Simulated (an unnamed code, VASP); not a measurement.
# LaBiS2O: VASP beside the unnamed code

One calculation is typed for both programs; each brings its own data sets and cutoff. How far apart do they land?

Main program and level: unnamed code; plane waves, with VASP 6.6.1 beside it; band structure at PBE, band structure at r2SCAN and band structure at LDA, spin-orbit coupling.

## Step 1: Set-up

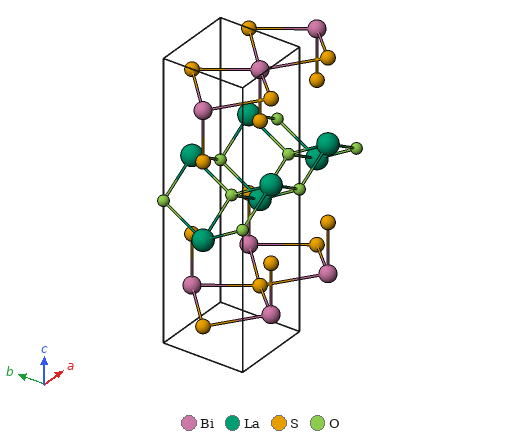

The cell as given, from a free direction (bismuth pink, lanthanum teal, sulfur orange, oxygen green). 2×1×1 cells are drawn. Some periodic images of atoms are drawn too.

## Step 2: unnamed code: band structure, PBE

The unnamed code runs on its default PAW (the set named soft_2) files.

Levels along a path test the potential and the projectors away from the mesh points.

The input, input.yaml:

```yaml
crystal:
  lattice:
    - [4.0646, 0.0, 0.0]
    - [0.0, 4.0646, 0.0]
    - [0.0, 0.0, 13.8614]
  atoms:
    - { symbol: Bi, position: [0.5, 0.0, 0.1314327886] }
    - { symbol: Bi, position: [0.0, 0.5, 0.8685672114] }
    - { symbol: La, position: [0.0, 0.5, 0.4126418739] }
    - { symbol: La, position: [0.5, 0.0, 0.5873581261] }
    - { symbol: S, position: [0.5, 0.0, 0.3115565074] }
    - { symbol: S, position: [0.0, 0.5, 0.6884434926] }
    - { symbol: S, position: [0.0, 0.5, 0.109693556] }
    - { symbol: S, position: [0.5, 0.0, 0.890306444] }
    - { symbol: O, position: [0.5, 0.5, 0.5] }
    - { symbol: O, position: [0.0, 0.0, 0.5] }
hamiltonian:
  xc: pbe
  pseudopotentials: { kind: paw }
kpoints:
  mp_grid: { grid: [6, 6, 2] }
  band_path:
    path:
      - [0.0, 0.0, 0.0]
      - [0.0, 0.14286, 0.0]
      - [0.0, 0.28571, 0.0]
      - [0.0, 0.5, 0.0]
      - [0.07143, 0.5, 0.0]
      - [0.28571, 0.5, 0.0]
      - [0.42857, 0.5, 0.0]
      - [0.42857, 0.42857, 0.0]
      - [0.28571, 0.28571, 0.0]
      - [0.07143, 0.07143, 0.0]
      - [0.0, 0.0, 0.0]
      - [0.0, 0.0, 0.14286]
      - [0.0, 0.0, 0.35714]
      - [0.0, 0.0, 0.5]
      - [0.0, 0.14286, 0.5]
      - [0.0, 0.28571, 0.5]
      - [0.0, 0.5, 0.5]
      - [0.07143, 0.5, 0.5]
      - [0.28571, 0.5, 0.5]
      - [0.42857, 0.5, 0.5]
      - [0.5, 0.5, 0.5]
      - [0.28571, 0.28571, 0.5]
      - [0.14286, 0.14286, 0.5]
      - [0.0, 0.5, 0.0]
      - [0.0, 0.5, 0.14286]
      - [0.0, 0.5, 0.35714]
      - [0.0, 0.5, 0.5]
      - [0.5, 0.5, 0.14286]
      - [0.5, 0.5, 0.28571]
      - [0.5, 0.5, 0.5]
    npoints: 1
scf:
  occupations: { method: gaussian, width: 0.03 }
  n_extra_bands: 11
output:
  forces: true
  stress: true
  eigenvalues: true
```

Started as:

```bash
> dft run input.yaml --threads 4 --pin off --max-ram 9216MiB --backend cpu --events-out ev --progress --plain --runs-dir out
```

Numbers of over 12 decimals in the logs are rounded to 6 here.

The program printed:

```text
scf.n_extra_bands = 11 over 44 filled bands (N_el = 88.0): the run solves 55 bands
Engine: dft, aarch64-unknown-linux-gnu
Pseudopotentials: kind: paw
Pseudopotential: Bi, paw, valence charge 15, recommended cutoff 420 eV (normal), Bi.paw
Pseudopotential: La, paw, valence charge 11, recommended cutoff 420 eV (normal), La.paw
Pseudopotential: S, paw, valence charge 6, recommended cutoff 420 eV (normal), S.paw
Pseudopotential: O, paw, valence charge 6, recommended cutoff 420 eV (normal), O.paw
Functional definition: PBE
  parameter kappa = 0.804
  parameter beta = 0.066725
  exchange = pbe_x(kappa = kappa, mu = beta*pi^2/3)
  correlation = pbe_c(beta = beta)
Crystal: 10 atoms, lattice volume = 229.004 Å³
Basis set: ecut = 420 eV, 4479 PW (Γ), exchange–correlation on 60×60×192 points (8 copies of the dense FFT grid, shifted against one another)
Bands: 55, of which v1, the nominal top of the filled ones, is band 44 counted from 1 (43 counted from 0)
Symmetry: 16 space group operations
Space group: P4/nmm (ITA 129), of the structure as read, at distance tolerance 6.1e-5 Å
k-points: 20 of 72
Non-local potential: Bi, projectors of the file, l = 0: 2, l = 1: 2, l = 2: 2, l = 3: 2
Non-local potential: La, projectors of the file, l = 0: 3, l = 1: 2, l = 2: 2, l = 3: 3
Non-local potential: S, projectors of the file, l = 0: 2, l = 1: 2, l = 2: 2
Non-local potential: O, projectors of the file, l = 0: 2, l = 1: 2, l = 2: 1
PAW form: soft (Blöchl's): semilocal exchange-correlation on the pseudo side does not see the compensation charge
PAW one-centre angular grid: Bi, 590 points (default); XC on 64 Gauss nodes
PAW one-centre angular grid: La, 590 points (default); XC on 64 Gauss nodes
PAW one-centre angular grid: S, 110 points (default); XC on 64 Gauss nodes
PAW one-centre angular grid: O, 110 points (default); XC on 64 Gauss nodes
Initial density: superposition of atomic densities (neutral atoms: chi_scale 0, normalization atom), corrected by the library's trained network
Initial wavefunctions: pseudopotential atomic-orbital guess
Functional: x = pbe(κ = 0.804, μ = 0.219515), c = pbe(β = 0.066725)
SCF iter   1: F=—  HF=-42048.973597 eV  |F-HF|=—  |Δ(HF+E_count)|=         —  Δρ=2.32e-3  dr2=1.92e-2  ethr=1.77e-3  ⟨swp⟩=7.9  Hψ=4983  notcnv=0  defer=4
preconditioner: auto → Resta (q_TF=auto, 2.326 Å⁻¹)  ε∞=4.5  [insulator: Δε(μ)=0.929 eV  Ē_g=10.563 eV  σ=0.030 eV  W_gap=1.00  n_scr=50 (ndim 8)  ℏωp=19.6 eV  f_vac=0.002  D(μ)=0.00/eV (n_scr^D=0)  ε∞_Penn≈4.5]
SCF iter   2: F=—  HF=-42048.972502 eV  |F-HF|=—  |Δ(HF+E_count)|=   1.09e-3  Δρ=1.07e-3  dr2=1.94e-3  ethr=2.18e-5  ⟨swp⟩=2.9  Hψ=2283  notcnv=0  defer=125
SCF iter   3: F=—  HF=-42048.973273 eV  |F-HF|=—  |Δ(HF+E_count)|=   7.71e-4  Δρ=5.04e-4  dr2=4.56e-4  ethr=2.20e-6  ⟨swp⟩=2.5  Hψ=1712  notcnv=0  defer=125
SCF iter   4: F=—  HF=-42048.973538 eV  |F-HF|=—  |Δ(HF+E_count)|=   2.66e-4  Δρ=1.49e-4  dr2=6.95e-5  ethr=5.18e-7  ⟨swp⟩=2.2  Hψ=1683  notcnv=0  defer=125
SCF iter   5: F=—  HF=-42048.973915 eV  |F-HF|=—  |Δ(HF+E_count)|=   3.76e-4  Δρ=8.06e-5  dr2=1.30e-5  ethr=7.90e-8  ⟨swp⟩=2.0  Hψ=1671  notcnv=0  defer=125
SCF iter   6: F=—  HF=-42048.973915 eV  |F-HF|=—  |Δ(HF+E_count)|=   1.46e-7  Δρ=2.27e-5  dr2=1.12e-6  ethr=1.48e-8  ⟨swp⟩=2.0  Hψ=1630  notcnv=0  defer=125
SCF iter   7: F=—  HF=-42048.973915 eV  |F-HF|=—  |Δ(HF+E_count)|=   5.05e-7  Δρ=6.31e-6  dr2=1.06e-7  ethr=1.27e-9  ⟨swp⟩=2.0  Hψ=1650  notcnv=0  defer=125
SCF iter   8: F=-42048.973915 eV  HF=-42048.973915 eV  |F-HF|=6.85e-9  |Δ(HF+E_count)|=   1.08e-7  Δρ=1.37e-6  dr2=6.49e-9  ethr=1.14e-10  ⟨swp⟩=20.1  Hψ=5960  notcnv=0
the search or the solves at the SCF's close seem to have found levels that the self-consistency loop had missed (the run counts 1). By its estimate they hold under 1e-12 electrons; where the run keeps them, the occupations were computed again with them
SCF 1 converged in 8 iterations: F = -42048.973915 eV  dr2 = 6.49e-9
  greatest PAW one-centre occupation: 0.990 electrons in one spin orbital (limit 2), on the Bi atom at site 1 (counted from 0), in its partial waves of l = 2
NSCF: frozen V_eff on 30 k-points
SCF converged after 8 iterations
Free energy (F): -42048.973915 eV
Harris-Foulkes:  -42048.973915 eV  (|F-HF|=6.85e-9)
Internal energy: -42048.973915 eV  (E = F + TS)
E sigma→0 (E₀):  -42048.973915 eV
Fermi energy:    8.402647 eV
--- Per-component energies (eV) ---
  E_band       = -306.540348
  E_kinetic    = 1765.894953
  E_local      = -5585.182664  (includes V_loc(G=0)·N_el)
  E_nonlocal   = 1527.469738
  E_hartree    = 1951.902628
  E_xc         = -1120.942870
  E_vxc        = -1125.939931  (∫ρ·V_xc dr)
  E_paw        = -34877.582412  (= ΣΔE_a)
  E_vpaw       = -792.593976  (= ΣTr[D̂ρ^β])
  E_aug_tail   = 0.004006  (compensation charges beyond the density's cutoff)
  E_ewald      = -5710.537295
  E_smearing   = -0.000000  (= −TS)
  E_closure    = -0.000000  (closes the sum)
  Σ components = -42048.973915   (vs F -42048.973915, Δ=0.00e0)
--- Forces (eV/Å), atoms counted from 1 ---
  atom   1  Bi     0.00000000     0.00000000    -0.09887563
  atom   2  Bi     0.00000000     0.00000000     0.09887563
  atom   3  La     0.00000000     0.00000000    -0.47137343
  atom   4  La     0.00000000     0.00000000     0.47137343
  atom   5  S      0.00000000     0.00000000    -0.00270745
  atom   6  S      0.00000000     0.00000000     0.00270745
  atom   7  S      0.00000000     0.00000000    -0.00830347
  atom   8  S      0.00000000     0.00000000     0.00830347
  atom   9  O      0.00000000     0.00000000     0.00000000
  atom  10  O      0.00000000     0.00000000     0.00000000
  max |Σ_I F_I| component: 1.39e-16 eV/Å
--- Stress (GPa, compression-positive) ---
        1.006091       0.000000       0.000000
        0.000000       1.006091       0.000000
        0.000000       0.000000       2.716905
  P = ⅓ Tr σ = 1.5764 GPa (15.764 kbar)
--- Band table (eV; the first three rows and the last of 20) ---
  k-point 0: bands = [... 40 lower, 7.5068, 7.5068, 7.9121, 7.9121, 11.4752, 11.8184, 11.8713, 11.9550, ... 7 higher]
  k-point 1: bands = [... 40 lower, 7.5266, 7.6791, 7.8999, 7.8999, 11.4894, 11.6712, 11.6732, 11.9223, ... 7 higher]
  k-point 2: bands = [... 40 lower, 7.4002, 7.4336, 7.7465, 7.8179, 11.1816, 11.6256, 11.6428, 11.6859, ... 7 higher]
  k-point 19: bands = [... 40 lower, 6.8179, 6.8179, 7.0962, 7.0962, 11.7325, 11.7325, 12.3131, 12.3131, ... 7 higher]
```

Run time: 8.4 s. Hardware: 4 threads of Arm Neoverse V2, shared host; peak memory 0.77 GiB; 32 s of CPU time.

## Step 3: VASP: band structure, PBE

The same cell, functional, mesh and smearing now go to VASP, with its own data sets and cutoff.

Lines of VASP's logs that name or quote its potential files are left out.

The input, INCAR:

```
SYSTEM = LaBiS2O
PREC = Accurate
ENCUT = 460
EDIFF = 1E-06
NELM = 100
ISMEAR = 0
SIGMA = 0.03
LREAL = .FALSE.
ALGO = Normal
GGA = PE
NBANDS = 68
LASPH = .TRUE.
LORBIT = 11
LWAVE = .FALSE.
LCHARG = .FALSE.
KPAR = 8
NCORE = 2
```

The input, POSCAR:

```
LaBiS2O
1.0
    4.0646000000      0.0000000000      0.0000000000
    0.0000000000      4.0646000000      0.0000000000
    0.0000000000      0.0000000000     13.8614000000
Bi La S O
2 2 4 2
Direct
    0.5000000000      0.0000000000      0.1314327886
    0.0000000000      0.5000000000      0.8685672114
    0.0000000000      0.5000000000      0.4126418739
    0.5000000000      0.0000000000      0.5873581261
    0.5000000000      0.0000000000      0.3115565074
    0.0000000000      0.5000000000      0.6884434926
    0.0000000000      0.5000000000      0.1096935560
    0.5000000000      0.0000000000      0.8903064440
    0.5000000000      0.5000000000      0.5000000000
    0.0000000000      0.0000000000      0.5000000000
```

The input, KPOINTS:

```
Automatic mesh
0
Gamma
6 6 2
0 0 0
```

The input, KPOINTS_OPT:

```
Line mode
8
Line-mode
Reciprocal
  0.00000000   0.00000000   0.00000000 GAMMA
  0.00000000   0.50000000   0.00000000 X

  0.00000000   0.50000000   0.00000000 X
  0.50000000   0.50000000   0.00000000 M

  0.50000000   0.50000000   0.00000000 M
  0.00000000   0.00000000   0.00000000 GAMMA

  0.00000000   0.00000000   0.00000000 GAMMA
  0.00000000   0.00000000   0.50000000 Z

  0.00000000   0.00000000   0.50000000 Z
  0.00000000   0.50000000   0.50000000 R

  0.00000000   0.50000000   0.50000000 R
  0.50000000   0.50000000   0.50000000 A

  0.50000000   0.50000000   0.50000000 A
  0.00000000   0.00000000   0.50000000 Z

  0.00000000   0.50000000   0.00000000 X
  0.00000000   0.50000000   0.50000000 R

  0.50000000   0.50000000   0.00000000 M
  0.50000000   0.50000000   0.50000000 A
```

The projector-augmented-wave data sets are Bi_d, La, S and O (PBE family, release 64).

Started as:

```bash
> mpirun -np 16 vasp_std
```

The program printed:

```text
[banner, memory and clock lines left out]
running   16 mpi-ranks, on    1 nodes
 distrk:  each k-point on    2 cores,    8 groups
 distr:  one band on    2 cores,    1 groups

 POSCAR found type information on POSCAR BiLaS O
 POSCAR found :  4 types and      10 ions
 LDA part: xc-table for (Slater+PW92), standard interpolation
 POSCAR, INCAR and KPOINTS ok, starting setup
 FFT: planning ... GRIDC
 FFT: planning ... GRID_SOFT
 FFT: planning ... GRID
 WAVECAR not read
 entering main loop
       N       E                     dE             d eps       ncg     rms          rms(c)
DAV:   1     0.105006285031E+04    0.10501E+04   -0.32965E+04  2932   0.158E+03
DAV:   2     0.195354890389E+03   -0.85471E+03   -0.74831E+03  2824   0.402E+02
DAV:   3    -0.380200961914E+02   -0.23337E+03   -0.21388E+03  3164   0.203E+02
DAV:   4    -0.685275186499E+02   -0.30507E+02   -0.29157E+02  3884   0.703E+01
DAV:   5    -0.704547820028E+02   -0.19273E+01   -0.19120E+01  4800   0.200E+01    0.162E+01
DAV:   6    -0.616374152785E+02    0.88174E+01   -0.32476E+01  4296   0.232E+01    0.828E+00
DAV:   7    -0.616775807175E+02   -0.40165E-01   -0.64054E+00  4696   0.107E+01    0.593E+00
DAV:   8    -0.616223091095E+02    0.55272E-01   -0.18674E+00  4656   0.567E+00    0.219E+00
DAV:   9    -0.615598140369E+02    0.62495E-01   -0.10213E+00  4436   0.422E+00    0.130E+00
DAV:  10    -0.615636385676E+02   -0.38245E-02   -0.15614E-01  4168   0.151E+00    0.116E+00
DAV:  11    -0.615562187755E+02    0.74198E-02   -0.38978E-02  4704   0.690E-01    0.657E-01
DAV:  12    -0.615571338639E+02   -0.91509E-03   -0.24955E-02  4344   0.639E-01    0.319E-01
DAV:  13    -0.615571974175E+02   -0.63554E-04   -0.28705E-03  4288   0.216E-01    0.291E-01
DAV:  14    -0.615568495501E+02    0.34787E-03   -0.62058E-04  4584   0.950E-02    0.222E-01
DAV:  15    -0.615566890910E+02    0.16046E-03   -0.19811E-04  4072   0.586E-02    0.157E-01
DAV:  16    -0.615564387621E+02    0.25033E-03   -0.21297E-03  3944   0.153E-01    0.295E-02
DAV:  17    -0.615564401196E+02   -0.13575E-05   -0.25199E-04  4364   0.784E-02    0.210E-02
DAV:  18    -0.615564429289E+02   -0.28093E-05   -0.29754E-05  4504   0.203E-02    0.960E-03
DAV:  19    -0.615564438048E+02   -0.87591E-06   -0.33335E-05  3872   0.203E-02    0.137E-02
DAV:  20    -0.615564419990E+02    0.18058E-05   -0.50159E-06  2904   0.989E-03    0.728E-03
DAV:  21    -0.615564416229E+02    0.37608E-06   -0.12387E-06  1952   0.402E-03
   1 F= -.61556442E+02 E0= -.61556442E+02  d E =-.190379E-26
 Start KPOINTS_OPT (optional k-point list driver)
k-point batch [1-20\72]
       N       E                     dE             ncg
DAV:   1     0.109279728396E+05   -0.26234E+05     2956
DAV:   2    -0.602633441406E+04   -0.16954E+05     2856
DAV:   3    -0.103796428991E+05   -0.43533E+04     3336
DAV:   4    -0.108870196361E+05   -0.50738E+03     4196
DAV:   5    -0.109175847337E+05   -0.30565E+02     5056
DAV:   6    -0.109193429810E+05   -0.17582E+01     5008
DAV:   7    -0.109194459734E+05   -0.10299E+00     5064
DAV:   8    -0.109194532715E+05   -0.72981E-02     4928
DAV:   9    -0.109194536644E+05   -0.39288E-03     5008
DAV:  10    -0.109194536913E+05   -0.26892E-04     4392
DAV:  11    -0.109194536924E+05   -0.11871E-05     2976
DAV:  12    -0.109194536927E+05   -0.21406E-06     2488
[...]
k-point batch [61-72\72]
       N       E                     dE             ncg
DAV:   1     0.167796946079E+05   -0.24611E+05     1756
DAV:   2     0.666420222019E+04   -0.10115E+05     1728
DAV:   3     0.413179176718E+04   -0.25324E+04     1956
DAV:   4     0.382281265265E+04   -0.30898E+03     2532
DAV:   5     0.380339264657E+04   -0.19420E+02     3032
DAV:   6     0.380241291148E+04   -0.97974E+00     3032
DAV:   7     0.380235145201E+04   -0.61459E-01     3032
DAV:   8     0.380234783701E+04   -0.36150E-02     3008
DAV:   9     0.380234765300E+04   -0.18401E-03     2952
DAV:  10     0.380234764090E+04   -0.12101E-04     2496
DAV:  11     0.380234764045E+04   -0.45447E-06     1776
```

Hardware: 16 MPI ranks of Intel Xeon Platinum 8488C (Sapphire Rapids), shared host.

Parts of OUTCAR (step 3):

```text
ion  position               nearest neighbor table
   1  0.500  0.000  0.131-   5 2.50   7 2.89   7 2.89   7 2.89   7 2.89   8 3.34
   2  0.000  0.500  0.869-   6 2.50   8 2.89   8 2.89   8 2.89   8 2.89   7 3.34
   3  0.000  0.500  0.413-   9 2.37  10 2.37  10 2.37   9 2.37   5 3.20   5 3.20   5 3.20   5 3.20

  LATTYP: Found a simple tetragonal cell.
 ALAT       =     4.0646000000
 C/A-ratio  =     3.4102740737

 Subroutine GETGRP returns: Found 16 space group operations
 (whereof  8 operations were pure point group operations)

The static configuration has the point symmetry D_2d.
 The point group associated with its full space group is D_4h.

 Found     20 irreducible k-points:

   k-points           NKPTS =     20   k-points in BZ     NKDIM =     20   number of bands    NBANDS=     68

   dimension x,y,z NGX =    28 NGY =   28 NGZ =   98
   dimension x,y,z NGXF=    56 NGYF=   56 NGZF=  196

   ENCUT  =  460.0 eV  33.81 Ry    5.81 a.u.   7.11  7.11 24.24*2*pi/ulx,y,z

   NELECT =      88.0000    total number of electrons

 k-points in reciprocal lattice and weights: Automatic mesh
   0.00000000  0.00000000  0.00000000       0.014
   0.16666667  0.00000000  0.00000000       0.056
   0.33333333  0.00000000  0.00000000       0.056
   0.50000000  0.00000000  0.00000000       0.028
   0.16666667  0.16666667  0.00000000       0.056
   0.33333333  0.16666667  0.00000000       0.111
   0.50000000  0.16666667  0.00000000       0.056
   0.33333333  0.33333333  0.00000000       0.056
   0.50000000  0.33333333  0.00000000       0.056
[...]
0.50000000  0.33333333  0.50000000       0.056
   0.50000000  0.50000000  0.50000000       0.014

 average (electrostatic) potential at core
       1-105.5803       2-105.5803       3 -96.3614       4 -96.3614       5 -84.6426
       6 -84.6426       7 -85.4157       8 -85.4157       9 -68.2692      10 -68.2692

 E-fermi :   5.4595

 k-point     1 :       0.0000    0.0000    0.0000
  band No.  band energies     occupation
    ...
     40       4.5545      2.00000
     41       4.7979      2.00000
     42       4.7979      2.00000
     43       5.2050      2.00000
     44       5.2050      2.00000
     45       8.7969      0.00000
     46       9.1230      0.00000
     47       9.1755      0.00000
     48       9.3000      0.00000
     49       9.6366      0.00000
    ...

 k-point     2 :       0.1667    0.0000    0.0000
  band No.  band energies     occupation
    ...
     40       4.2574      2.00000
     41       4.6924      2.00000
     42       4.7254      2.00000
     43       5.0410      2.00000
     44       5.1113      2.00000
     45       8.4810      0.00000
     46       8.9273      0.00000
     47       8.9468      0.00000
     48       8.9923      0.00000
     49       9.1392      0.00000
    ...

 k-point     3 :       0.3333    0.0000    0.0000
  band No.  band energies     occupation
    ...
     40       4.3220      2.00000
     41       4.5272      2.00000
     42       4.7537      2.00000
     43       4.8198      2.00000
     44       4.9652      2.00000
     45       6.9570      0.00000
     46       7.4032      0.00000
     47       7.4112      0.00000
     48       7.6792      0.00000
     49       8.6696      0.00000
    ...

  Total        1.0400401      1.0400401      3.5153964      0.0000000      0.0000000      0.0000000
  in kB        7.2764230      7.2764230     24.5947359      0.0000000      0.0000000      0.0000000
  external PRESSURE =      13.0491940 kB  Pullay stress =       0.0000000 kB

  energy-cutoff  :      460.00
  volume of cell :      229.00
      direct lattice vectors                 reciprocal lattice vectors
     4.064600000  0.000000000  0.000000000     0.246026669  0.000000000  0.000000000
     0.000000000  4.064600000  0.000000000     0.000000000  0.246026669  0.000000000
     0.000000000  0.000000000 13.861400000     0.000000000  0.000000000  0.072142785

 POSITION                                       TOTAL-FORCE (eV/Angst)
 -----------------------------------------------------------------------------------
      2.03230      0.00000      1.82184         0.000000     -0.000000     -0.092905
      0.00000      2.03230     12.03956         0.000000     -0.000000      0.092905
      0.00000      2.03230      5.71979         0.000000     -0.000000     -0.454170
      2.03230      0.00000      8.14161         0.000000     -0.000000      0.454170
      2.03230      0.00000      4.31861         0.000000      0.000000     -0.003608
      0.00000      2.03230      9.54279         0.000000     -0.000000      0.003608
      0.00000      2.03230      1.52051         0.000000     -0.000000     -0.005930
      2.03230      0.00000     12.34089         0.000000     -0.000000      0.005930
      2.03230      2.03230      6.93070        -0.000000     -0.000000      0.000000
      0.00000      0.00000      6.93070         0.000000     -0.000000      0.000000
 -----------------------------------------------------------------------------------
    total drift:                                0.000000     -0.000000      0.000000

  FREE ENERGIE OF THE ION-ELECTRON SYSTEM (eV)
  ---------------------------------------------------
  free  energy   TOTEN  =       -61.5564416229 eV

  energy  without entropy=      -61.5564416229  energy(sigma->0) =      -61.55644162

 total charge
# of ion       s       p       d       f       tot
--------------------------------------------------
    1        1.613   1.029   9.971   0.000  12.613
    2        1.613   1.029   9.971   0.000  12.613
    3        2.018   5.686   0.643   0.239   8.587
    4        2.018   5.686   0.643   0.239   8.587
    5        1.338   2.404   0.000   0.000   3.742
    6        1.338   2.404   0.000   0.000   3.742
    7        1.352   2.324   0.000   0.000   3.677
    8        1.352   2.324   0.000   0.000   3.677
    9        1.578   3.472   0.000   0.000   5.051
   10        1.578   3.472   0.000   0.000   5.051
--------------------------------------------------
tot         15.798  29.833  21.230   0.478  67.338

[... 3 further parts left out ...]
```

The run ends at a pressure of 1.30 GPa, with forces up to 0.45 eV/Å.

(Part 1 of 3 ends here.)

[Lines on the potential files, build, host, timing and source positions are cut from VASP's logs without a mark.]

[Logs are printed without paths, hosts, clocks, repeated set-up lines and the standing remarks that a program may print on its own settings, such as how far it seeks lower states.]

[Hosts, paths, dates, database ids (printed as entryN), source tags and the programs' standing remarks are cut or masked in the printed files.]
